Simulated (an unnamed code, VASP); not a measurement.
# SbPd in two plane-wave programs

Wanted: the spread between two codes on one cell, functional and k mesh.

Calculated with the unnamed code; plane waves, with VASP 6.6.1 beside it; relaxation of cell and atoms at LDA.

### 1. Set-up

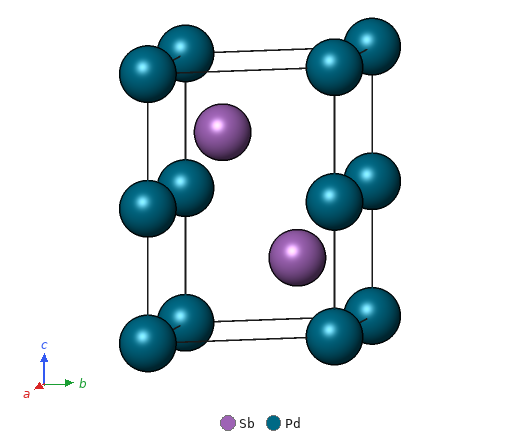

Start, viewed slightly off an axis; antimony purple, palladium blue. Some periodic images of atoms are drawn too.

Coordinates:

```
Sb Pd
1.0
     4.07530    0.00000    0.00000
    -2.03765    3.52931    0.00000
     0.00000    0.00000    5.59100
Sb Pd
2 2
Direct
  0.33333 0.66667 0.25000
  0.66667 0.33333 0.75000
  0.00000 0.00000 0.00000
  0.00000 0.00000 0.50000
```

### 2. VASP: relaxation of cell and atoms, LDA

The relaxed volume is the usual yardstick between codes: its relative difference is about their pressure difference at one cell divided by the bulk modulus.

Lines of VASP's logs that name or quote its potential files are left out.

INCAR reads:

```
SYSTEM = SbPd
PREC = Accurate
ENCUT = 520
EDIFF = 1E-06
NELM = 100
ISMEAR = -1
SIGMA = 0.05
LREAL = .FALSE.
ALGO = Normal
GGA = CA
NBANDS = 21
LORBIT = 11
LWAVE = .FALSE.
LCHARG = .FALSE.
KPAR = 2
IBRION = 2
NSW = 60
ISIF = 3
EDIFFG = -0.01
```

POSCAR reads:

```
SbPd
1.0
    4.0753000000      0.0000000000      0.0000000000
   -2.0376500000      3.5293133280      0.0000000000
    0.0000000000      0.0000000000      5.5910000000
Sb Pd
2 2
Direct
    0.3333333333      0.6666666667      0.2500000000
    0.6666666667      0.3333333333      0.7500000000
    0.0000000000      0.0000000000      0.0000000000
    0.0000000000      0.0000000000      0.5000000000
```

KPOINTS reads:

```
Automatic mesh
0
Gamma
6 6 4
0 0 0
```

PAW data sets: Sb and Pd (PBE family, release 64).

Run with:

```sh
> mpirun -np 2 vasp_std
```

Numbers of over 12 decimals in the logs are rounded to 6 here.

The log of the run:

```text
[banner, memory and clock lines left out]
running    2 mpi-ranks, on    1 nodes
 distrk:  each k-point on    1 cores,    2 groups
 distr:  one band on    1 cores,    1 groups

 POSCAR found type information on POSCAR SbPd
 POSCAR found :  2 types and       4 ions
|                                                                             |
|               ----> ADVICE to this user running VASP <----                  |
|                                                                             |
|     You enforced a specific xc type in the INCAR file but a different       |
|     [... a line on the potential file left out ...]
|     I HOPE YOU KNOW WHAT YOU ARE DOING!                                     |
|                                                                             |

 LDA part: xc-table for (Slater(with rela. corr.)+CA(PZ))
 , standard interpolation
 POSCAR, INCAR and KPOINTS ok, starting setup
 FFT: planning ... GRIDC
 FFT: planning ... GRID_SOFT
 FFT: planning ... GRID
 WAVECAR not read
 entering main loop
       N       E                     dE             d eps       ncg     rms          rms(c)
DAV:   1     0.171700543106E+03    0.17170E+03   -0.12638E+04   882   0.125E+03
DAV:   2    -0.181688773236E+02   -0.18987E+03   -0.17988E+03   987   0.258E+02
DAV:   3    -0.251152740038E+02   -0.69464E+01   -0.67610E+01  1064   0.530E+01
DAV:   4    -0.252024481031E+02   -0.87174E-01   -0.87098E-01   977   0.626E+00
DAV:   5    -0.252042295484E+02   -0.17814E-02   -0.17812E-02  1032   0.948E-01    0.109E+01
DAV:   6    -0.247454037888E+02    0.45883E+00   -0.25314E+00   922   0.147E+01    0.468E+00
DAV:   7    -0.246167371042E+02    0.12867E+00   -0.43327E-01   942   0.673E+00    0.325E+00
DAV:   8    -0.245752589988E+02    0.41478E-01   -0.11799E-01   972   0.266E+00    0.296E-01
DAV:   9    -0.245743838539E+02    0.87514E-03   -0.32624E-03   957   0.412E-01    0.211E-01
DAV:  10    -0.245740909779E+02    0.29288E-03   -0.97905E-04   977   0.209E-01    0.277E-02
DAV:  11    -0.245740804844E+02    0.10493E-04   -0.90677E-05  1027   0.868E-02    0.179E-02
DAV:  12    -0.245740802442E+02    0.24025E-06   -0.77252E-06   982   0.249E-02
   1 F= -.24574080E+02 E0= -.24568471E+02  d E =-.245741E+02
 curvature:   0.00 expect dE= 0.000E+00 dE for cont linesearch  0.000E+00
 trial: gam= 0.00000 g(F)=  0.882E-47 g(S)=  0.476E-01 ort = 0.000E+00 (trialstep = 0.100E+01)
 search vector abs. value=  0.476E-01
 bond charge predicted
       N       E                     dE             d eps       ncg     rms          rms(c)
DAV:   1    -0.251485392878E+02   -0.57446E+00   -0.86251E+00   917   0.268E+01    0.559E+00
DAV:   2    -0.246840328182E+02    0.46451E+00   -0.36201E+00   932   0.182E+01    0.203E+00
DAV:   3    -0.245761093924E+02    0.10792E+00   -0.30685E-01   922   0.593E+00    0.615E-01
DAV:   4    -0.245660735994E+02    0.10036E-01   -0.48721E-02   940   0.104E+00    0.241E-01
DAV:   5    -0.245651448799E+02    0.92872E-03   -0.44573E-03   960   0.635E-01    0.195E-01
DAV:   6    -0.245653114299E+02   -0.16655E-03   -0.50059E-04   952   0.181E-01    0.486E-02
DAV:   7    -0.245652422348E+02    0.69195E-04   -0.20561E-04   955   0.144E-01    0.654E-03
DAV:   8    -0.245652444684E+02   -0.22336E-05   -0.18722E-05   967   0.249E-02    0.857E-03
DAV:   9    -0.245652443876E+02    0.80845E-07   -0.92910E-07   486   0.641E-03
   2 F= -.24565244E+02 E0= -.24560891E+02  d E =0.883586E-02
 trial-energy change:    0.008836  1 .order    0.009975   -0.047569    0.067519
 step:   0.4279(harm=  0.4133)  dis= 0.00000  next Energy=   -24.584346 (dE=-0.103E-01)
 bond charge predicted
       N       E                     dE             d eps       ncg     rms          rms(c)
DAV:   1    -0.247754385094E+02   -0.21019E+00   -0.28144E+00   917   0.155E+01    0.298E+00
DAV:   2    -0.246190770269E+02    0.15636E+00   -0.10847E+00   927   0.105E+01    0.126E+00
DAV:   3    -0.245877695743E+02    0.31307E-01   -0.94528E-02   917   0.312E+00    0.516E-01
DAV:   4    -0.245845354366E+02    0.32341E-02   -0.13679E-02   950   0.532E-01    0.118E-01
DAV:   5    -0.245844172858E+02    0.11815E-03   -0.93515E-04   950   0.287E-01    0.846E-02
DAV:   6    -0.245844422967E+02   -0.25011E-04   -0.20933E-04   942   0.128E-01    0.177E-02
DAV:   7    -0.245844324812E+02    0.98155E-05   -0.32869E-05   912   0.551E-02    0.408E-03
DAV:   8    -0.245844326755E+02   -0.19432E-06   -0.23924E-06   814   0.114E-02
   3 F= -.24584433E+02 E0= -.24579468E+02  d E =-.103524E-01
 curvature:  -0.21 expect dE=-0.185E-05 dE for cont linesearch -0.159E-05
 trial: gam=-0.01254 g(F)=  0.154E-47 g(S)=  0.894E-05 ort = 0.606E-03 (trialstep = 0.886E+00)
 search vector abs. value=  0.124E-05
 reached required accuracy - stopping structural energy minimisation
```

From OUTCAR (step 2):

```text
ion  position               nearest neighbor table
   1  0.333  0.667  0.250-   3 2.74   4 2.74   3 2.74   4 2.74   3 2.74   4 2.74   2 3.65   2 3.65
                             2 3.65   2 3.65   2 3.65   2 3.65
   2  0.667  0.333  0.750-   3 2.74   4 2.74   3 2.74   4 2.74   3 2.74   4 2.74   1 3.65   1 3.65
                             1 3.65   1 3.65   1 3.65   1 3.65
   3  0.000  0.000  0.000-   1 2.74   2 2.74   1 2.74   2 2.74   2 2.74   1 2.74   4 2.80   4 2.80

  LATTYP: Found a hexagonal cell.
 ALAT       =     4.0753000000
 C/A-ratio  =     1.3719235394

 Subroutine GETGRP returns: Found 24 space group operations
 (whereof 12 operations were pure point group operations)

The static configuration has the point symmetry D_3d.
 The point group associated with its full space group is D_6h.

 Found     21 irreducible k-points:

   k-points           NKPTS =     21   k-points in BZ     NKDIM =     21   number of bands    NBANDS=     21

   dimension x,y,z NGX =    30 NGY =   30 NGZ =   42
   dimension x,y,z NGXF=    60 NGYF=   60 NGZF=   84

   ENCUT  =  520.0 eV  38.22 Ry    6.18 a.u.   7.58  7.58 10.40*2*pi/ulx,y,z

   NELECT =      30.0000    total number of electrons

 k-points in reciprocal lattice and weights: Automatic mesh
   0.00000000  0.00000000  0.00000000       0.007
   0.16666667  0.00000000  0.00000000       0.042
   0.33333333 -0.00000000  0.00000000       0.042
   0.50000000  0.00000000  0.00000000       0.021
   0.16666667  0.16666667  0.00000000       0.042
   0.33333333  0.16666667  0.00000000       0.083
   0.33333333  0.33333333  0.00000000       0.014
   0.00000000  0.00000000  0.25000000       0.014
   0.16666667  0.00000000  0.25000000       0.083
[...]
0.33333333  0.16666667  0.50000000       0.083
   0.33333333  0.33333333  0.50000000       0.014

 average (electrostatic) potential at core
       1 -82.9391       2 -82.9391       3 -71.2654       4 -71.2654

 E-fermi :   9.6097

 k-point     1 :       0.0000    0.0000    0.0000
  band No.  band energies     occupation
    ...
      9       6.1042      2.00000
     10       6.1042      2.00000
     11       7.1706      2.00000
     12       7.1706      2.00000
     13       9.5214      1.70775
     14      10.1860      0.00002
     15      10.1860      0.00002
     16      12.2939      0.00000
     17      12.7440      0.00000
     18      12.8712      0.00000
    ...

 k-point     2 :       0.1667    0.0000    0.0000
  band No.  band energies     occupation
    ...
     11       7.1281      2.00000
     12       7.1740      2.00000
     13       8.5620      2.00000
     14       9.3548      1.98785
     15       9.4939      1.82014
     16      11.2652      0.00000
     17      12.3833      0.00000
     18      12.9783      0.00000
     19      14.0689      0.00000
     20      15.7932      0.00000
    ...

 k-point     3 :       0.3333   -0.0000    0.0000
  band No.  band energies     occupation
    ...
     11       7.0290      2.00000
     12       7.0586      2.00000
     13       7.1863      2.00000
     14       8.1427      2.00000
     15       8.6023      2.00000
     16       9.7621      0.09056
     17      11.6889      0.00000
     18      13.4543      0.00000
     19      13.9362      0.00000
     20      15.3532      0.00000
    ...

  Total       -0.0187262     -0.0187262     -0.0063314      0.0000000      0.0000000      0.0000000
  in kB       -0.3797983     -0.3797983     -0.1284119      0.0000000      0.0000000      0.0000000
  external PRESSURE =      -0.2960028 kB  Pullay stress =       0.0000000 kB

  energy-cutoff  :      520.00
  volume of cell :       79.00
      direct lattice vectors                 reciprocal lattice vectors
     4.051183352  0.000000000  0.000000000     0.246841457  0.142513981  0.000000000
    -2.025591676  3.508427698 -0.000000000     0.000000000  0.285027963  0.000000000
     0.000000000  0.000000000  5.557928311    -0.000000000  0.000000000  0.179923156

 POSITION                                       TOTAL-FORCE (eV/Angst)
 -----------------------------------------------------------------------------------
     -0.00000      2.33895      1.38948        -0.000000     -0.000000      0.000000
      2.02559      1.16948      4.16845         0.000000      0.000000      0.000000
      0.00000      0.00000      0.00000         0.000000     -0.000000      0.000000
      0.00000      0.00000      2.77896         0.000000     -0.000000      0.000000
 -----------------------------------------------------------------------------------
    total drift:                               -0.000000      0.000000     -0.000000

  FREE ENERGIE OF THE ION-ELECTRON SYSTEM (eV)
  ---------------------------------------------------
  free  energy   TOTEN  =       -24.5844326755 eV

  energy  without entropy=      -24.5745039245  energy(sigma->0) =      -24.57946830

 reached required accuracy - stopping structural energy minimisation

 total charge
# of ion       s       p       d       tot
------------------------------------------
    1        1.162   1.192   0.064   2.418
    2        1.162   1.192   0.064   2.418
    3        0.478   0.544   8.631   9.654
    4        0.478   0.544   8.631   9.654
--------------------------------------------------
tot          3.280   3.473  17.390  24.143

[... 3 further parts left out ...]
```

### 3. The unnamed code: relaxation of cell and atoms, LDA

The unnamed code runs on its default PAW (the set named soft_2) files.

The same cell, functional (in two slightly different forms), mesh and smearing now go to the unnamed code, which takes its cutoff from its data sets.

input.yaml reads:

```yaml
crystal:
  lattice:
    - [4.0753, 0.0, 0.0]
    - [-2.03765, 3.529313328, 0.0]
    - [0.0, 0.0, 5.591]
  atoms:
    - { symbol: Sb, position: [0.3333333333, 0.6666666667, 0.25] }
    - { symbol: Sb, position: [0.6666666667, 0.3333333333, 0.75] }
    - { symbol: Pd, position: [0.0, 0.0, 0.0] }
    - { symbol: Pd, position: [0.0, 0.0, 0.5] }
hamiltonian:
  xc: lda
  pseudopotentials: { kind: paw }
kpoints:
  mp_grid: { grid: [6, 6, 4] }
scf:
  occupations: { method: fermi_dirac, width: 0.05 }
relax:
  f_tol: 0.01
  max_steps: 60
  cell: { stress_tol: 0.05 }
output:
  forces: true
  stress: true
```

Run with:

```sh
> dft run input.yaml --threads 4 --pin off --max-ram 9216MiB --backend cpu --events-out ev --progress --plain --runs-dir out
```

The log of the run:

```text
Engine: dft, aarch64-unknown-linux-gnu
Pseudopotentials: kind: paw
Pseudopotential: Sb, paw, valence charge 15, recommended cutoff 420 eV (normal), Sb.paw
Pseudopotential: Pd, paw, valence charge 18, recommended cutoff 420 eV (normal), Pd.paw
Functional definition: SPW92
  exchange = slater_x
  correlation = pw_c
Crystal: 4 atoms, lattice volume = 80.415 Å³
Basis set: ecut = 420 eV, 1579 PW (Γ)
Bands: 40, of which v1, the nominal top of the filled ones, is band 33 counted from 1 (32 counted from 0)
Symmetry: 24 space group operations
Space group: P63/mmc (ITA 194), of the structure as read, at distance tolerance 4.3e-5 Å
k-points: 21 of 144
Non-local potential: Sb, projectors of the file, l = 0: 2, l = 1: 2, l = 2: 2, l = 3: 2
Non-local potential: Pd, projectors of the file, l = 0: 2, l = 1: 2, l = 2: 2, l = 3: 1
PAW form: soft (Blöchl's): semilocal exchange-correlation on the pseudo side does not see the compensation charge
PAW frozen core: Sb, regenerated for the run's functional, and the local potential with it (the file was generated under x = pbe(κ = 0.804, μ = 0.219515), c = pbe(β = 0.066725))
PAW frozen core: Pd, regenerated for the run's functional, and the local potential with it (the file was generated under x = pbe(κ = 0.804, μ = 0.219515), c = pbe(β = 0.066725))
PAW one-centre angular grid: Sb, 590 points (default); XC on 64 Gauss nodes
PAW one-centre angular grid: Pd, 590 points (default); XC on 64 Gauss nodes
Initial density: superposition of atomic densities (neutral atoms: chi_scale 0, normalization atom), corrected by the library's trained network
Initial wavefunctions: pseudopotential atomic-orbital guess
Functional: x = slater, c = lda
SCF iter   1: F=—  HF=-26362.681192 eV  |F-HF|=—  |Δ(HF+E_count)|=         —  Δρ=1.05e-2  dr2=7.62e-2  ethr=1.77e-3  ⟨swp⟩=7.0  Hψ=3523  notcnv=0  defer=4
preconditioner: auto → LDOS  [metal: Δε(μ)=0.135 eV  Ē_g=18.480 eV  σ=0.050 eV  W_gap=0.44  n_scr=22 (ndim 8)  ℏωp=29.3 eV  f_vac=0.012  D(μ)=1.35/eV (n_scr^D=2)  β→1.0]
SCF iter   2: F=—  HF=-26362.679409 eV  |F-HF|=—  |Δ(HF+E_count)|=   1.78e-3  Δρ=8.70e-3  dr2=5.87e-2  ethr=1.15e-4  ⟨swp⟩=2.2  Hψ=1766  notcnv=0  defer=36
SCF iter   3: F=—  HF=-26362.664490 eV  |F-HF|=—  |Δ(HF+E_count)|=   1.49e-2  Δρ=1.31e-3  dr2=1.16e-3  ethr=8.89e-5  ⟨swp⟩=3.0  Hψ=1608  notcnv=0  defer=36
SCF iter   4: F=—  HF=-26362.664248 eV  |F-HF|=—  |Δ(HF+E_count)|=   2.43e-4  Δρ=1.35e-4  dr2=6.17e-6  ethr=1.76e-6  ⟨swp⟩=2.0  Hψ=1050  notcnv=0  defer=36
SCF iter   5: F=—  HF=-26362.664240 eV  |F-HF|=—  |Δ(HF+E_count)|=   7.19e-6  Δρ=1.94e-5  dr2=1.76e-7  ethr=9.35e-9  ⟨swp⟩=2.6  Hψ=1608  notcnv=0  defer=36
SCF iter   6: F=-26362.664240 eV  HF=-26362.664240 eV  |F-HF|=3.56e-9  |Δ(HF+E_count)|=  8.66e-10  Δρ=3.76e-6  dr2=3.52e-9  ethr=1.52e-10  ⟨swp⟩=4.3  Hψ=2632  notcnv=0
SCF 1 converged in 6 iterations: F = -26362.664240 eV  dr2 = 3.52e-9
  greatest PAW one-centre occupation: 0.998 electrons in one spin orbital (limit 2), on the Sb atom at site 1 (counted from 0), in its partial waves of l = 2
relax step   1: F+E_penalty+E_count = -26362.66424039 eV  Δ(F+E_penalty+E_count) = +0.000e0 eV  max|allowed force component| = 1.237e-16 eV/Å  Δτ_max = 0.0000 Å  P = -2.750 GPa  Ω = 80.415 Å³  (6 SCF iters, dr2 threshold 1.00e-7 eV, accepted)
[...]
relax step   2: F+E_penalty+E_count = -26362.64892272 eV  Δ(F+E_penalty+E_count) = +1.532e-2 eV  max|allowed force component| = 1.180e-16 eV/Å  Δτ_max = 0.0000 Å  P = +4.443 GPa  Ω = 76.283 Å³  energy of the carried Pulay correction = +1.368e-3 eV  (6 SCF iters, dr2 threshold 4.00e-7 eV, rejected (line search))
[...]
relax step   3: F+E_penalty+E_count = -26362.68005974 eV  Δ(F+E_penalty+E_count) = -1.582e-2 eV  max|allowed force component| = 3.701e-17 eV/Å  Δτ_max = 0.0000 Å  P = -0.193 GPa  Ω = 78.784 Å³  energy of the carried Pulay correction = +5.318e-4 eV  (7 SCF iters, accepted)
[...]
relax step   4: F+E_penalty+E_count = -26362.68016697 eV  Δ(F+E_penalty+E_count) = -1.072e-4 eV  max|allowed force component| = 5.551e-17 eV/Å  Δτ_max = 0.0000 Å  P = -0.002 GPa  Ω = 78.669 Å³  energy of the carried Pulay correction = +5.693e-4 eV  (4 SCF iters, dr2 threshold 1.01e-7 eV, accepted)
[...]
relax step   5: F+E_penalty+E_count = -26362.67957445 eV  Δ(F+E_penalty+E_count) = +5.925e-4 eV  max|allowed force component| = 6.245e-17 eV/Å  Δτ_max = 0.0000 Å  P = +0.003 GPa  Ω = 78.669 Å³  stress off target by 3.05e-3 GPa  SCF on the basis re-selected at this cell (its energy is not comparable with the rows above)  (5 SCF iters)
basis re-selected at this cell: Δ(F+E_penalty+E_count) = +5.925e-4 eV, ΔP = +0.004 GPa vs the last step (what re-selecting the basis moved, of the pressure what is left beyond the Pulay correction that the steps carried, after the strain that the cell walked since its last selection, with what the two solves' SCF thresholds leave and, on support functions, any second-order correction that the steps lacked; it is no m [...]
SCF converged after 5 iterations
Free energy (F): -26362.679574 eV
Harris-Foulkes:  -26362.679574 eV  (|F-HF|=2.91e-11)
Internal energy: -26362.669251 eV  (E = F + TS)
E sigma→0 (E₀):  -26362.674413 eV
Entropy (-TS):   -0.010324 eV (-2.581 meV/atom)
Fermi energy:    15.517485 eV
--- Per-component energies (eV) ---
  E_band       = -638.487319
  E_kinetic    = 1451.887103
  E_local      = -7220.198756  (includes V_loc(G=0)·N_el)
  E_nonlocal   = 1181.113480
  E_hartree    = 3116.308201
  E_xc         = -614.754898
  E_vxc        = -622.262786  (∫ρ·V_xc dr)
  E_paw        = -16103.076020  (= ΣΔE_a)
  E_vpaw       = -1661.642700  (= ΣTr[D̂ρ^β])
  E_aug_tail   = 0.000372  (compensation charges beyond the density's cutoff)
  E_ewald      = -8176.427847
  E_core_change = 2.479115  (= ΣΔE_core)
  E_smearing   = -0.010324  (= −TS)
  E_closure    = -0.000000  (closes the sum)
  Σ components = -26362.679574   (vs F -26362.679574, Δ=0.00e0)
--- Forces (eV/Å), atoms counted from 1 ---
  atom   1  Sb     0.00000000    -0.00000000     0.00000000
  atom   2  Sb     0.00000000     0.00000000     0.00000000
  atom   3  Pd     0.00000000     0.00000000     0.00000000
  atom   4  Pd     0.00000000     0.00000000     0.00000000
  max |Σ_I F_I| component: 9.25e-18 eV/Å
--- Stress (GPa, compression-positive) ---
        0.003053       0.000000       0.000000
       -0.000000       0.003053       0.000000
        0.000000       0.000000       0.002008
  P = ⅓ Tr σ = 0.0027 GPa (0.027 kbar)
--- Relaxed structure (4 steps of the walk, 3 accepted, 1 SCFs on fresh bases) ---
  F+E_penalty+E_count = -26362.67957445 eV   max|allowed force component| = 6.245e-17 eV/Å   (the final SCF, on the basis selected at the relaxed cell)
  cell:  # Å, volume = 78.6695 Å³
    - [4.044483, 0.0, 0.0]
    - [-2.022242, 3.502625, 0.0]
    - [0.0, 0.0, 5.553279]
  atoms:
    - { symbol: Sb, position: [0.333333, 0.666667, 0.250000] }
    - { symbol: Sb, position: [0.666667, 0.333333, 0.75] }
    - { symbol: Pd, position: [0, 0, 0] }
    - { symbol: Pd, position: [0, 0, 0.500000] }
```

Run time: 4.2 s. Hardware: 4 threads of Arm Neoverse V1, shared host; peak memory 0.42 GiB.

### 4. Differences

Known differences besides the PAW data sets themselves: the two LDA forms differ slightly; both relaxations stop at a tolerance, which leaves soft axes loose, and VASP keeps its plane-wave basis; the data sets hold 66 valence electrons in the unnamed code (default PAW (the set named soft_2) files) and 30 in VASP; the cutoff is 420 eV in the unnamed code and 520 eV in VASP; the unnamed code makes its cores anew for this functional, VASP keeps those of its PBE data sets; the unnamed code adds a Pulay correction to the stress that steers its cell, VASP none. Total energies have different zeros and are not compared.

Compared:

| quantity | unnamed code | VASP | difference |
| --- | --- | --- | --- |
| volume (Å³) | 78.67 | 79.00 | -0.41 % |
| edge a after relaxation, in the typed setting (Å) | 4.045 | 4.051 | -0.17 % |
| edge c after relaxation, in the typed setting (Å) | 5.553 | 5.558 | -0.08 % |

The walks stopped with 0.00 GPa left in the unnamed code and -0.03 GPa in VASP; each walk ends within a tolerance, so the volume difference is uncertain by about these residues over the bulk modulus, most in soft cells.

### 5. Outcome

* difference in volume (relaxation of cell and atoms, LDA): -0.41 %

The difference in volume is -0.41 % (relaxation of cell and atoms, LDA), within the 1.2 % picked in this series as the mark of a large difference, as far as the stopping tolerances let one tell. How closely two codes agree says nothing of how well the functional describes the real material.

[Lines on the potential files, build, host, timing and source positions are cut from VASP's logs without a mark.]

[Logs are printed without paths, hosts, clocks, repeated set-up lines and the standing remarks that a program may print on its own settings, such as how far it seeks lower states.]

[Hosts, paths, dates, database ids (printed as entryN), source tags and the programs' standing remarks are cut or masked in the printed files.]
